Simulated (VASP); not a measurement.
# Single-point calculation of Ru (part 1 of 3)

- system: Ru (defect cell, 35 atoms in the cell)
- method: Kohn-Sham DFT of a periodic cell, PBEsol, VASP PAW PBE potentials, recommended, no spin polarisation (VASP 6.6.1)

The structure derives from an entry of the Crystallography Open Database. It belongs to a series of runs on one base structure; here: grid = ENCUT=400 dk=0.6 cell=3x3x2 ISMEAR=1 SIGMA=0.1 LREAL=Auto EDIFF=1e-06.

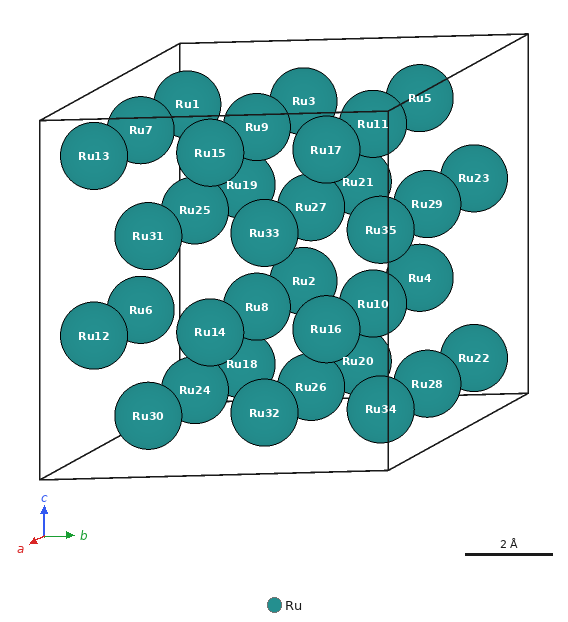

Fig. 1: The structure (spheres-only view of the cell of the calculation, seen slightly off an axis; atoms are numbered from 1 in the order of the input).

### Summary

```json
{"quantity": "outcome", "value": "converged"}
{"quantity": "electrons treated", "value": "490"}
{"quantity": "free energy", "value": "−351.6508 eV"}
{"quantity": "Fermi energy", "value": "12.391 eV"}
{"quantity": "gap on the k-point mesh", "value": "none (metallic)"}
{"quantity": "pressure", "value": "−8.84 GPa"}
{"quantity": "largest force (length of the vector)", "value": "0.534 eV/Å"}
{"quantity": "hardware", "value": "4 threads of Intel Xeon (Granite Rapids), 176 GiB of memory available, shared host"}
```

Settings chosen away from the usual ones: grid = ENCUT=400 dk=0.6 cell=3x3x2 ISMEAR=1 SIGMA=0.1 LREAL=Auto EDIFF=1e-06. The settings depart from the standard set-up of this series, which can bear on the numbers.

### INCAR
```
  PREC = Accurate
  ENCUT = 400
  EDIFF = 1E-6
  ISMEAR = 1
  SIGMA = 0.1
  LREAL = Auto
  LASPH = T
  NELM = 120
  ALGO = Fast
  ISIF = 2
  LWAVE = F
  LCHARG = F
  GGA = PS
  NBANDS = 280
  NCORE = 1
  KPAR = 2
```

### KPOINTS
```
Automatic mesh
0
Gamma
  2 2 2
```

### POSCAR
```
Ru
1.0
    8.1174000000      0.0000000000      0.0000000000
   -4.0587000000      7.0298746128      0.0000000000
    0.0000000000      0.0000000000      8.5638000000
Ru
35
Direct
    0.2222222222      0.1111111111      0.8750000000
    0.2222222222      0.4444444444      0.3750000000
    0.2222222222      0.4444444444      0.8750000000
    0.2222222222      0.7777777778      0.3750000000
    0.2222222222      0.7777777778      0.8750000000
    0.5555555556      0.1111111111      0.3750000000
    0.5555555556      0.1111111111      0.8750000000
    0.5555555556      0.4444444444      0.3750000000
    0.5555555556      0.4444444444      0.8750000000
    0.5555555556      0.7777777778      0.3750000000
    0.5555555556      0.7777777778      0.8750000000
    0.8888888889      0.1111111111      0.3750000000
    0.8888888889      0.1111111111      0.8750000000
    0.8888888889      0.4444444444      0.3750000000
    0.8888888889      0.4444444444      0.8750000000
    0.8888888889      0.7777777778      0.3750000000
    0.8888888889      0.7777777778      0.8750000000
    0.1111111111      0.2222222222      0.1250000000
    0.1111111111      0.2222222222      0.6250000000
    0.1111111111      0.5555555556      0.1250000000
    0.1111111111      0.5555555556      0.6250000000
    0.1111111111      0.8888888889      0.1250000000
    0.1111111111      0.8888888889      0.6250000000
    0.4444444444      0.2222222222      0.1250000000
    0.4444444444      0.2222222222      0.6250000000
    0.4444444444      0.5555555556      0.1250000000
    0.4444444444      0.5555555556      0.6250000000
    0.4444444444      0.8888888889      0.1250000000
    0.4444444444      0.8888888889      0.6250000000
    0.7777777778      0.2222222222      0.1250000000
    0.7777777778      0.2222222222      0.6250000000
    0.7777777778      0.5555555556      0.1250000000
    0.7777777778      0.5555555556      0.6250000000
    0.7777777778      0.8888888889      0.1250000000
    0.7777777778      0.8888888889      0.6250000000
```

Run as:
```bash
cat potpaw_PBE.64/Ru_pv/POTCAR > POTCAR
mpirun -np 4 vasp_std > vasp.out
```

### OSZICAR
```
N       E                     dE             d eps       ncg     rms          rms(c)
DAV:   1     0.590188508641E+04    0.59019E+04   -0.25486E+05  2336   0.162E+03
DAV:   2    -0.468269327996E+02   -0.59487E+04   -0.58077E+04  2288   0.561E+02
DAV:   3    -0.357491630268E+03   -0.31066E+03   -0.29351E+03  2976   0.114E+02
DAV:   4    -0.378777365136E+03   -0.21286E+02   -0.20620E+02  2912   0.214E+01
DAV:   5    -0.379430961075E+03   -0.65360E+00   -0.62799E+00  2704   0.351E+00    0.787E+01
RMM:   6    -0.352856457048E+03    0.26575E+02   -0.78780E+01  2242   0.220E+01    0.203E+01
RMM:   7    -0.352878993759E+03   -0.22537E-01   -0.28638E+01  2401   0.912E+00    0.994E+00
RMM:   8    -0.351712611098E+03    0.11664E+01   -0.57008E+00  2496   0.411E+00    0.367E+00
RMM:   9    -0.351768154504E+03   -0.55543E-01   -0.20101E+00  2758   0.172E+00    0.299E+00
RMM:  10    -0.351671916969E+03    0.96238E-01   -0.31593E-01  2595   0.109E+00    0.186E+00
RMM:  11    -0.351681531866E+03   -0.96149E-02   -0.27606E-01  2580   0.112E+00    0.181E+00
RMM:  12    -0.351647882994E+03    0.33649E-01   -0.87878E-02  2575   0.605E-01    0.532E-01
RMM:  13    -0.351650020686E+03   -0.21377E-02   -0.43164E-02  2903   0.228E-01    0.344E-01
RMM:  14    -0.351650069411E+03   -0.48725E-04   -0.13211E-02  2769   0.153E-01    0.138E-01
RMM:  15    -0.351650571379E+03   -0.50197E-03   -0.68123E-03  2951   0.713E-02    0.107E-01
RMM:  16    -0.351650629467E+03   -0.58088E-04   -0.19440E-03  2752   0.413E-02    0.590E-02
RMM:  17    -0.351650731471E+03   -0.10200E-03   -0.13830E-03  2868   0.253E-02    0.412E-02
RMM:  18    -0.351650753855E+03   -0.22384E-04   -0.55699E-04  2660   0.222E-02    0.123E-02
RMM:  19    -0.351650792548E+03   -0.38693E-04   -0.40913E-04  2826   0.119E-02    0.129E-02
RMM:  20    -0.351650806344E+03   -0.13797E-04   -0.16176E-04  2415   0.734E-03    0.482E-03
RMM:  21    -0.351650818129E+03   -0.11785E-04   -0.12075E-04  1984   0.364E-03    0.400E-03
RMM:  22    -0.351650822780E+03   -0.46504E-05   -0.48461E-05  1676   0.220E-03    0.226E-03
RMM:  23    -0.351650827243E+03   -0.44633E-05   -0.37154E-05  1659   0.147E-03    0.129E-03
RMM:  24    -0.351650828969E+03   -0.17259E-05   -0.15254E-05  1233   0.102E-03    0.638E-04
RMM:  25    -0.351650830229E+03   -0.12601E-05   -0.11838E-05  1131   0.810E-04    0.303E-04
RMM:  26    -0.351650830691E+03   -0.46243E-06   -0.48722E-06   909   0.663E-04
   1 F= -.35165083E+03 E0= -.35165779E+03  d E =0.208706E-01
```

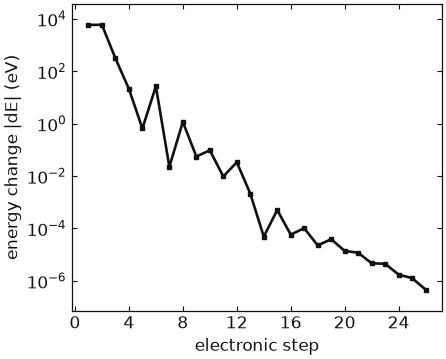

Fig. 2: Convergence of the self-consistent field: energy change |dE| against the electronic step. It takes 26 electronic steps. The density is held fixed in the first few steps, and dE rises again when its update begins.

### Parts of OUTCAR
```
PREC = Accurate
   ENCUT = 400
   EDIFF = 1E-6
   ISMEAR = 1
   LREAL = Auto
   LASPH = T
   NELM = 120
   ISIF = 2
   GGA = PS

 Found      4 irreducible k-points:

 Following reciprocal coordinates:
            Coordinates               Weight
  0.000000  0.000000  0.000000      1.000000
  0.500000  0.000000  0.000000      3.000000
  0.000000  0.000000  0.500000      1.000000
  0.500000  0.000000  0.500000      3.000000
   k-points           NKPTS =      4   k-points in BZ     NKDIM =      4   number of bands    NBANDS=    280
   number of dos      NEDOS =    301   number of ions     NIONS =     35
   total plane-waves  NPLWV = 163296
   dimension x,y,z NGX =    54 NGY =   54 NGZ =   56
   dimension x,y,z NGXF=   108 NGYF=  108 NGZF=  112
   ions per type =              35
   NGX,Y,Z   is equivalent  to a cutoff of  11.06, 11.06, 10.87 a.u.
   NGXF,Y,Z  is equivalent  to a cutoff of  22.12, 22.12, 21.74 a.u.
 SYSTEM =  unknown system
   PREC   = accura    normal or accurate (medium, high low for compatibility)
   ISTART =      0    job   : 0-new  1-cont  2-samecut
   ICHARG =      2    charge: 1-file 2-atom 10-const
   ISPIN  =      1    spin polarized calculation?
   LNONCOLLINEAR =      F non collinear calculations
   LSORBIT =      F    spin-orbit coupling
   LASPH  =      T    aspherical Exc in radial PAW
   ENCUT  =  400.0 eV  29.40 Ry    5.42 a.u.  13.24 13.24 13.97*2*pi/ulx,y,z
   NELM   =    120;   NELMIN=  2; NELMDL= -5     # of ELM steps
   EDIFF  = 0.1E-05   stopping-criterion for ELM
   LREAL  =      T    real-space projection
   EDIFFG = 0.1E-04   stopping-criterion for IOM
   NSW    =      0    number of steps for IOM
   IBRION =     -1    ionic relax: 0-MD 1-quasi-New 2-CG
   NFREE  =      0    steps in history (QN), initial steepest desc. (CG)
   ISIF   =      2    stress and relaxation
   ISYM   =      2    0-nonsym 1-usesym 2-fastsym
   POTIM  = 0.5000    time-step for ionic-motion
   TEBEG  =    0.0;   TEEND  =   0.0 temperature during run
   PSTRESS=    0.0 pullay stress
   NELECT =     490.0000    total number of electrons
   NUPDOWN=      -1.0000    fix difference up-down
   EMIN   =  10.00;   EMAX   =-10.00  energy-range for DOS
   EFERMI =   0.00;   METHOD = LEGACY
   ISMEAR =     1;   SIGMA  =   0.10  broadening in eV -4-tet -1-fermi 0-gaus
   EFERMI_NEDOS =   21; number of points for ismear=-14 and -15
   IALGO  =     68    algorithm
   IMIX   =      4    mixing-type and parameters
     AMIX     =   0.40;   BMIX     =  1.00
     AMIX_MAG =   1.60;   BMIX_MAG =  1.00
  volume/ion in A,a.u.               =      13.96        94.22
  Fermi-wavevector in a.u.,A,eV,Ry     =   1.638563  3.096435 36.530134  2.684889
  Thomas-Fermi vector in A             =   2.729515
   LORBIT       =      0    0 simple, 1 ext, 2 COOP (PROOUT), +10 PAW based schemes
   GGA     = PS    functional components
   LHFCALC =     F    Hartree Fock is set to
   AEXX    =    0.0000 exact exchange contribution
   IVDW    =     0    specifies the selected vdW correction
   LEPSILON=     F    determine dielectric tensor
   LRPA    =     F    only Hartree local field effects (RPA)
 non-spin polarized calculation
 RMM-DIIS sequential band-by-band and
 Methfessel and Paxton  Order N= 1 SIGMA  =   0.10
  energy-cutoff  :      400.00
  volume of cell :      488.69
 maximum number of plane-waves:      8912
 NGX is ok and might be reduce to    54
   NGX = 27   NGY = 27   NGZ = 27

 number of electron     490.0000127 magnetization

 Free energy of the ion-electron system (eV)
  ---------------------------------------------------
  ext. energy  EPLUGINS =         0.00000000
  ---------------------------------------------------
  free energy    TOTEN  =      -351.65083069 eV

  energy without entropy =     -351.67170130  energy(sigma->0) =     -351.65778756

 E-fermi :  12.3907     XC(G=0): -14.0706     alpha+bet :-19.4673

 val. band max:       12.3870708213   @ k =   0.0000   0.0000   0.0000
 cond. band min:      12.4129630458   @ k =   0.0000   0.0000   0.0000
 fundamental gap:      0.0258922245
 Fermi energy:        12.3906723094

 k-point     1 :       0.0000    0.0000    0.0000
  band No.  band energies     occupation
      1     -31.3998      2.00000
      2     -31.2089      2.00000
      3     -31.2042      2.00000
      4     -31.1920      2.00000
      5     -31.1920      2.00000
      6     -31.1788      2.00000
      7     -31.1788      2.00000
      8     -31.1664      2.00000
      9     -31.1638      2.00000
     10     -31.1638      2.00000
     11     -31.1625      2.00000
     12     -31.1454      2.00000
     13     -31.1454      2.00000
     14     -31.1452      2.00000
     15     -31.1117      2.00000
     16     -31.1031      2.00000
     17     -31.1031      2.00000
     18     -31.0947      2.00000
     19     -31.0947      2.00000
     20     -31.0495      2.00000
     21     -31.0495      2.00000
     22     -31.0376      2.00000
     23     -31.0376      2.00000
     24     -31.0374      2.00000
     25     -31.0312      2.00000
     26     -31.0237      2.00000
     27     -31.0237      2.00000
     28     -31.0005      2.00000
     29     -30.9710      2.00000
     30     -30.9710      2.00000
     31     -30.9096      2.00000
     32     -30.9080      2.00000
     33     -30.9068      2.00000
     34     -30.8962      2.00000
     35     -30.8962      2.00000
     36     -30.8904      2.00000
     37     -30.8904      2.00000
     38     -30.8546      2.00000
     39     -30.8546      2.00000
     40     -30.8421      2.00000
     41     -30.8384      2.00000
     42     -30.8384      2.00000
     43     -30.8239      2.00000
     44     -30.7833      2.00000
     45     -30.7432      2.00000
     46     -30.7432      2.00000
     47     -30.7312      2.00000
     48     -30.7178      2.00000
     49     -30.7018      2.00000
     50     -30.7018      2.00000
     51     -30.6680      2.00000
     52     -30.6680      2.00000
     53     -30.6648      2.00000
     54     -30.6358      2.00000
     55     -30.6358      2.00000
     56     -30.6138      2.00000
     57     -30.6103      2.00000
     58     -30.5981      2.00000
     59     -30.5845      2.00000
     60     -30.5845      2.00000
     61     -30.5704      2.00000
     62     -30.5704      2.00000
     63     -30.5652      2.00000
     64     -30.5652      2.00000
     65     -30.5617      2.00000
     66     -30.5555      2.00000
     67     -30.5555      2.00000
     68     -30.5519      2.00000
     69     -30.5262      2.00000
     70     -30.5262      2.00000
     71     -30.5210      2.00000
     72     -30.5210      2.00000
     73     -30.5135      2.00000
     74     -30.5122      2.00000
     75     -30.5024      2.00000
     76     -30.5024      2.00000
     77     -30.4826      2.00000
     78     -30.4809      2.00000
     79     -30.4735      2.00000
     80     -30.4735      2.00000
     81     -30.4614      2.00000
     82     -30.4537      2.00000
     83     -30.4537      2.00000
     84     -30.4504      2.00000
     85     -30.4303      2.00000
     86     -30.4303      2.00000
     87     -30.4252      2.00000
     88     -30.4144      2.00000
     89     -30.4144      2.00000
     90     -30.3896      2.00000
     91     -30.3871      2.00000
     92     -30.3871      2.00000
     93     -30.3781      2.00000
     94     -30.3660      2.00000
     95     -30.3660      2.00000
     96     -30.3562      2.00000
     97     -30.3562      2.00000
     98     -30.3202      2.00000
     99     -30.3202      2.00000
    100     -30.3156      2.00000
    101     -30.3143      2.00000
    102     -30.3143      2.00000
    103     -30.2616      2.00000
    104     -30.2616      2.00000
    105     -30.2365      2.00000
    106       4.2461      2.00000
    107       5.9833      2.00000
    108       6.1104      2.00000
    109       6.2067      2.00000
    110       6.3873      2.00000
    111       6.3873      2.00000
    112       6.3884      2.00000
    113       6.4289      2.00000
    114       6.4289      2.00000
    115       6.4973      2.00000
    116       6.5160      2.00000
    117       6.5160      2.00000
    118       6.5439      2.00000
    119       6.5439      2.00000
    120       6.5746      2.00000
    121       6.5952      2.00000
    122       6.6033      2.00000
    123       6.6033      2.00000
    124       6.6115      2.00000
    125       6.6905      2.00000
    126       6.7129      2.00000
    127       6.7129      2.00000
    128       6.7652      2.00000
    129       6.7652      2.00000
    130       6.7954      2.00000
    131       6.7954      2.00000
    132       6.8738      2.00000
    133       7.0743      2.00000
    134       7.0743      2.00000
    135       7.2958      2.00000
    136       7.4499      2.00000
    137       7.4499      2.00000
    138       7.4730      2.00000
    139       7.5019      2.00000
    140       7.5237      2.00000
    141       7.5237      2.00000
    142       7.5615      2.00000
    143       7.6577      2.00000
    144       7.7637      2.00000
    145       7.7637      2.00000
    146       7.8712      2.00000
    147       7.9507      2.00000
    148       7.9507      2.00000
    149       7.9606      2.00000
    150       7.9874      2.00000
    151       7.9874      2.00000
    152       8.0090      2.00000
    153       8.0090      2.00000
    154       8.0402      2.00000
    155       8.1001      2.00000
    156       8.1001      2.00000
    157       8.1099      2.00000
    158       8.1485      2.00000
    159       8.1485      2.00000
    160       8.2014      2.00000
    161       8.3370      2.00000
    162       8.3370      2.00000
    163       8.5015      2.00000
    164       8.5015      2.00000
    165       8.6222      2.00000
    166       8.6222      2.00000
    167       8.6419      2.00000
    168       9.2220      2.00000
    169       9.2220      2.00000
    170       9.2847      2.00000
    171       9.3446      2.00000
    172       9.3446      2.00000
    173       9.3554      2.00000
    174       9.3685      2.00000
    175       9.3969      2.00000
    176       9.4209      2.00000
    177       9.4209      2.00000
    178       9.4519      2.00000
    179       9.4519      2.00000
    180       9.4725      2.00000
    181       9.4853      2.00000
    182       9.4853      2.00000
    183       9.4897      2.00000
    184       9.4984      2.00000
    185       9.4984      2.00000
    186       9.5400      2.00000
    187       9.5687      2.00000
    188       9.5962      2.00000
    189       9.6248      2.00000
    190       9.6248      2.00000
    191       9.6980      2.00000
    192       9.8567      2.00000
    193       9.9499      2.00000
    194       9.9499      2.00000
    195       9.9706      2.00000
    196       9.9706      2.00000
    197      10.1002      2.00000
    198      10.1002      2.00000
    199      10.1498      2.00000
    200      10.2054      2.00000
    201      10.2054      2.00000
    202      10.3710      2.00000
    203      10.3710      2.00000
    204      10.3985      2.00000
    205      10.5373      2.00000
    206      10.5767      2.00000
    207      10.5767      2.00000
    208      10.6133      2.00000
    209      10.6133      2.00000
    210      10.6685      2.00000
    211      10.8972      2.00000
    212      10.8972      2.00000
    213      10.9681      2.00000
    214      10.9681      2.00000
    215      10.9693      2.00000
    216      10.9693      2.00000
    217      10.9823      2.00000
    218      10.9837      2.00000
    219      10.9837      2.00000
    220      10.9988      2.00000
    221      11.0137      2.00000
    222      11.0138      2.00000
    223      11.0138      2.00000
    224      11.0269      2.00000
    225      11.0269      2.00000
    226      11.0472      2.00000
    227      11.0518      2.00000
    228      11.0518      2.00000
    229      11.0555      2.00000
    230      11.0555      2.00000
```
